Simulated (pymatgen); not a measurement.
# Al₄C₃ with part of its Al replaced by Ga

Al₄C₃, trigonal, space group R3m (No. 160); a = 3.330 Å and c = 24.901 Å. Kinematic patterns for neutrons of 1.1545 Å, with 30 % of the Al atoms replaced at random by Ga. Each pattern is scaled to its strongest line.

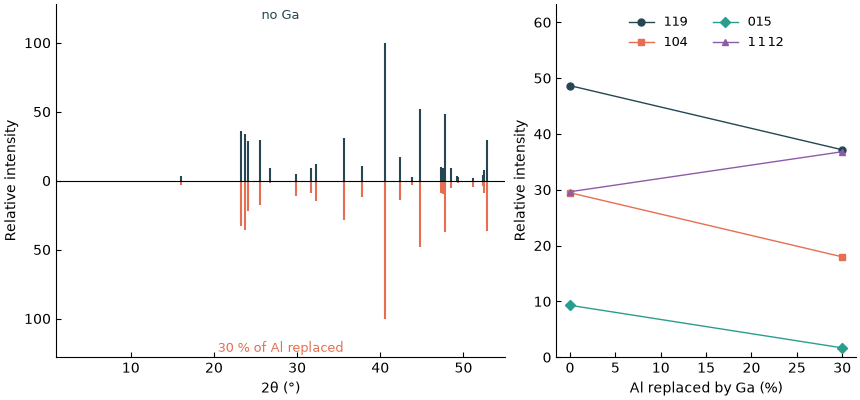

(119) at 47.73° changes most, from 49 % of the strongest line to 37 %. For neutrons Al has a scattering length of 3.4 fm and Ga one of 7.3 fm, so the site's average goes to 4.6 fm. The cell was kept fixed, so the lines stay where they are; in a real solid solution the lattice constants would change too and shift them.

Unless a measurement is named, the values are calculated.

Run times and hardware (pymatgen, neutron powder pattern, Al4C3): 2 runs, 1.4 s each, on 1 thread of Arm Neoverse V2, shared host.
